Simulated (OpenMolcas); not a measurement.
Ce³⁺: multiconfigurational calculation

- system: Ce³⁺, among 6 point charges of −1.5 e at 2.72 Å, octahedron (Oh), whose field is part of the energies.
- method: state-averaged CASSCF, active space 1 electron in the shell 4f, basis ANO-RCC-VDZP, DKH2 scalar Hamiltonian, spin-orbit coupling by RASSI with atomic mean-field integrals (OpenMolcas)

**Key numbers**

- outcome: converged
- energy of the lowest spin-free term: −8857.30450 hartree
- energy of the lowest spin-orbit level: −8857.30998 hartree
- largest spread among components of a term: 0.0 cm⁻¹
- hardware: 1 CPU thread, shared host
- wall time: 1.3 s

**Remarks**

To bear in mind: point charges have no covalency.

**Input file**
```
&GATEWAY
Coord
1

Ce 0.0 0.0 0.0
Basis=ANO-RCC-VDZP
Group=XYZ
NoMove
AngMom=0.0 0.0 0.0
AMFI
XField
3 Angstrom 0
2.720000 0.000000 0.000000 -1.500000
0.000000 2.720000 0.000000 -1.500000
0.000000 0.000000 2.720000 -1.500000
&SEWARD
&RASSCF
FileOrb=start.orb
Symmetry=2
Spin=2
nActEl=1 0 0
Inactive=15 12
Ras2=0 7
CIRoot=7 7 1
SDav=7
CIMx=300
Iter=120 100
PrWF=0.3
OrbListing=Nothing
MaxOrb=0
>>> COPY $Project.JobIph JOB001
&RASSI
NrOfJobIphs=1 7
1 2 3 4 5 6 7
IphNames
JOB001
EJob
SpinOrbit
DIPRint=1.0
SOCoupling=1000.0
Subsets=2
Property=9
'ANGMOM' 1 'ANGMOM' 2 'ANGMOM' 3 'MLTPL  1' 1 'MLTPL  1' 2 'MLTPL  1' 3
'AMFI' 1 'AMFI' 2 'AMFI' 3
SOProperty=3
'ANGMOM' 1 'ANGMOM' 2 'ANGMOM' 3
```

The file start.orb holds starting orbitals from an earlier step. A driver script formed the levels outside the program, from RASSI's spin-orbit matrix and the active-space energies, averaged over the components of each term or state.

**The program's output (extracts)**
```
--- SEWARD ---
Basis set label: CE.ANO-RCC...7S6P4D2F1G.

      Electronic valence basis set:
      ------------------
      Associated Effective Charge  58.000000 au
      Associated Actual Charge     58.000000 au
      Nuclear Model: Point charge

      Shell  nPrim  nBasis  Cartesian Spherical Contaminant
         s      25       7        X
         p      22       6        X
         d      15       4                 X
         f      11       2                 X
         g       4       1                 X
                  Relativistic Douglas-Kroll-Hess integrals:
                    - DKH order of Hamiltonian: 2
                    - DKH order of Properties : 0
                  Atomic mean-field integrals
--- RASSCF ---
Wave function specifications:
      -----------------------------

      Number of closed shell electrons          54
      Number of electrons in active shells       1
      Max number of holes in RAS1 space          0
      Max nr of electrons in RAS3 space          0
      Number of inactive orbitals               27
      Number of active orbitals                  7
      Number of secondary orbitals              34
      Spin quantum number                      0.5
      State symmetry                             2
Orbital specifications:
      -----------------------

      Symmetry species                           1   2
                                                ag  au
      Frozen orbitals                            0   0
      Inactive orbitals                         15  12
      Active orbitals                            0   7
      RAS1 orbitals                              0   0
      RAS2 orbitals                              0   7
      RAS3 orbitals                              0   0
      Secondary orbitals                        21  13
      Deleted orbitals                           0   0
      Number of basis functions                 36  32
      Number of CSFs                             7
      Number of root(s) required                 7
      Iter CI   SX   CI       RASSCF       Energy    max ROT     max BLB   max BLB  Level Ln srch  Step   QN
          iter iter root      energy       change     param      element    value   shift minimum  type update
 Nr of preliminary CI iterations:   1
      Total energies have been shifted. Add                -8000.00 au
        1   1    7    0  -857.28076980    0.00E+00  -6.65E-02   11  24 2 -9.30E-02*  0.45   0.00    SX    NO
        2   1    7    0  -857.30125140   -2.05E-02*  7.48E-03   10  23 1  2.65E-02*  0.55   0.00    SX    NO
        3   1    6    0  -857.30238075   -1.13E-03*  2.49E-03   12  22 2  9.35E-03*  0.54   0.00    SX    NO
        4   1    6    0  -857.30249849   -1.18E-04*  9.16E-04   12  22 2  3.38E-03*  0.54   0.00    SX    NO
        5   1    5    0  -857.30251617   -1.77E-05*  6.26E-04   12  22 2  1.39E-03*  0.54   1.69    LS   YES
        6   1    5    0  -857.30251967   -3.50E-06* -1.23E-04   12  25 1 -5.17E-04*  0.54   1.00    QN   YES
        7   1    4    0  -857.30252008   -4.12E-07* -1.00E-04   12  16 2  2.14E-04*  0.55   1.28    QN   YES
        8   1    4    0  -857.30252018   -9.65E-08*  3.84E-05   12  16 2  6.30E-05   0.55   1.31    QN   YES
        9   1    3    0  -857.30252019   -1.19E-08*  4.75E-06   10  23 1  1.71E-05   0.55   1.15    QN   YES
       10   1    3    0  -857.30252019   -6.78E-10  -1.31E-06   11  24 2 -4.67E-06   0.55   1.21    QN   YES
      Convergence after 10 iterations
       11   1    3    0  -857.30252019   -2.36E-11  -1.31E-06   12  29 2  7.80E-07   0.55   1.21    QN   YES
      Natural orbitals and occupation numbers for root  1
      sym 2:  -0.000000   1.000000   0.000000  -0.000000   0.000000  -0.000000  -0.000000
      Natural orbitals and occupation numbers for root  2
      sym 2:  -0.000000   0.000000  -0.000000  -0.000000   1.000000   0.000000  -0.000000
      Natural orbitals and occupation numbers for root  3
      sym 2:   0.000000   1.000000  -0.000000   0.000000  -0.000000  -0.000000   0.000000
::    RASSCF root number  1 Total energy:  -8857.30449697
::    RASSCF root number  2 Total energy:  -8857.30298293
::    RASSCF root number  3 Total energy:  -8857.30298293
::    RASSCF root number  4 Total energy:  -8857.30298293
::    RASSCF root number  5 Total energy:  -8857.30139853
::    RASSCF root number  6 Total energy:  -8857.30139853
::    RASSCF root number  7 Total energy:  -8857.30139853
--- RASSI ---
SPIN-FREE ENERGIES:
  (Shifted by EMIN (a.u.) =      -8857.3044969708)

 SF State       Relative EMIN(au)   Rel lowest level(eV)    D:o, cm**(-1)      L_eff

     1             0.0000000000        0.0000000000              0.0000         3.0
     2             0.0015140373        0.0411990531            332.2928         3.0
     3             0.0015140373        0.0411990531            332.2928         3.0
     4             0.0015140373        0.0411990531            332.2928         3.0
     5             0.0030984427        0.0843129215            680.0296         3.0
     6             0.0030984427        0.0843129215            680.0296         3.0
     7             0.0030984427        0.0843129215            680.0296         3.0
     Dipole printing threshold changed to   1.00000000E+00
Eigenvalues of complex Hamiltonian:
   -----------------------------------
  (Shifted by EMIN (a.u.) =      -8857.3044969708)

 SO State       Relative EMIN(au)   Rel lowest level(eV)    D:o, cm**(-1)     J-value

     1            -0.0054794683        0.0000000000              0.0000         2.0
     2            -0.0054794683        0.0000000000              0.0000         2.0
     3            -0.0038488571        0.0443711910            357.8778         1.4
     4            -0.0038488571        0.0443711910            357.8778         1.4
     5            -0.0038488571        0.0443711933            357.8778         2.4
     6            -0.0038488571        0.0443711933            357.8778         2.4
     7             0.0054169113        0.2965055948           2391.4789         2.8
     8             0.0054169113        0.2965055948           2391.4789         2.8
     9             0.0068748192        0.3361772905           2711.4527         2.5
    10             0.0068748193        0.3361772928           2711.4527         3.1
    11             0.0068748193        0.3361772928           2711.4527         3.1
    12             0.0068748192        0.3361772905           2711.4527         2.5
    13             0.0078480727        0.3626608657           2925.0571         2.8
    14             0.0078480727        0.3626608657           2925.0571         2.8
Weights of the five most important spin-orbit-free states for each spin-orbit state.

 SO State  Total energy (au)           Spin-free states, spin, and weights
 -------------------------------------------------------------------------------------------------------
    1        -0.005479       1 0.5  0.4971    2 0.5  0.1676    3 0.5  0.1676    4 0.5  0.1676    6 0.5  0.0000
    2        -0.005479       1 0.5  0.4971    2 0.5  0.1676    3 0.5  0.1676    4 0.5  0.1676    6 0.5  0.0000
    3        -0.003849       5 0.5  0.3241    4 0.5  0.2739    6 0.5  0.2438    3 0.5  0.1011    2 0.5  0.0514
    4        -0.003849       5 0.5  0.3241    4 0.5  0.2739    6 0.5  0.2438    3 0.5  0.1011    2 0.5  0.0514
    5        -0.003849       7 0.5  0.3767    2 0.5  0.2328    3 0.5  0.1832    6 0.5  0.1386    5 0.5  0.0583
    6        -0.003849       7 0.5  0.3767    2 0.5  0.2328    3 0.5  0.1832    6 0.5  0.1386    5 0.5  0.0583
    7         0.005417       1 0.5  0.5029    4 0.5  0.1657    3 0.5  0.1657    2 0.5  0.1657    6 0.5  0.0000
    8         0.005417       1 0.5  0.5029    4 0.5  0.1657    3 0.5  0.1657    2 0.5  0.1657    6 0.5  0.0000
    9         0.006875       2 0.5  0.3126    7 0.5  0.2802    3 0.5  0.2473    6 0.5  0.1022    5 0.5  0.0439
   10         0.006875       4 0.5  0.3687    5 0.5  0.2403    6 0.5  0.1820    3 0.5  0.1348    2 0.5  0.0701
   11         0.006875       4 0.5  0.3687    5 0.5  0.2403    6 0.5  0.1820    3 0.5  0.1351    2 0.5  0.0698
   12         0.006875       2 0.5  0.3123    7 0.5  0.2802    3 0.5  0.2476    6 0.5  0.1022    5 0.5  0.0439
```

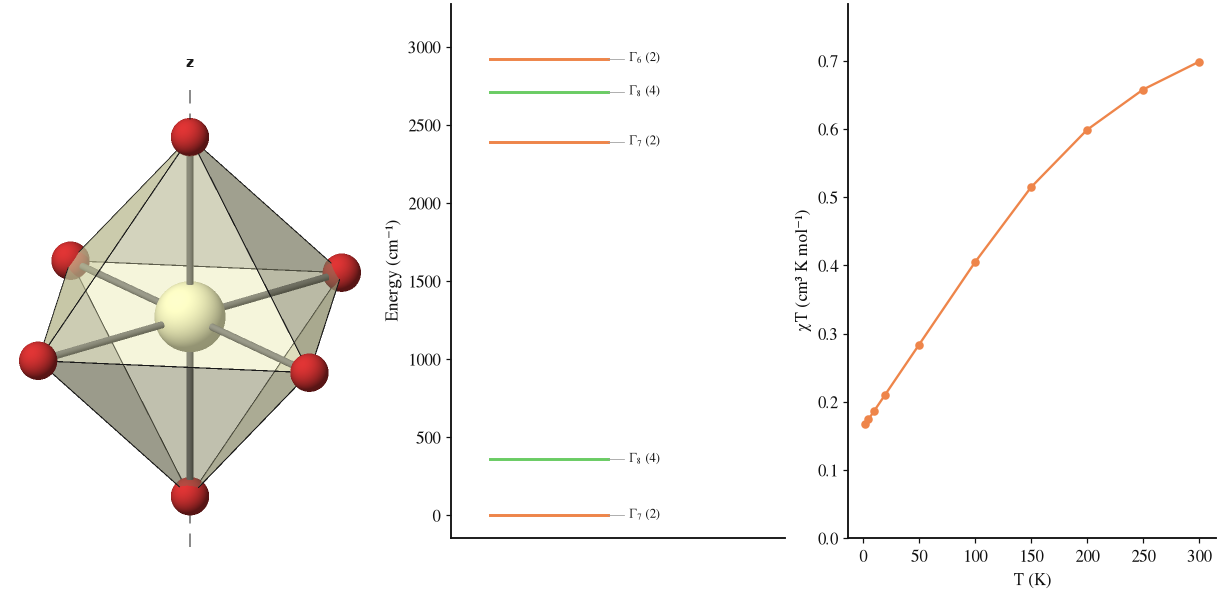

**Figure 1.** Ce³⁺ (4f) among 6 point charges of −1.5 e at 2.72 Å, arranged as: octahedron (Oh), with its levels and susceptibility. Labels give the representation in O, Td, D4 or D3 as the site allows (double group for half-integer spin) where it could be assigned and, in brackets, the degeneracy; spin-free states, where drawn, share the zero of the spin-orbit levels. Powder susceptibility by Van Vleck's formula. The ground level is Γ₇, a Kramers doublet, 100 % from states of spin multiplicity 2, effective J = 2.51, with |mJ| = 3/2 the largest share (83 %). Its principal g values are 1.31, 1.31 and 1.31, isotropic. The next level lies at 358 cm⁻¹ (Γ₈). The lowest J multiplet spreads over 358 cm⁻¹. χT is 0.167 cm³ K mol⁻¹ at 2 K and 0.699 at 300 K, an effective moment of 2.36 μB.
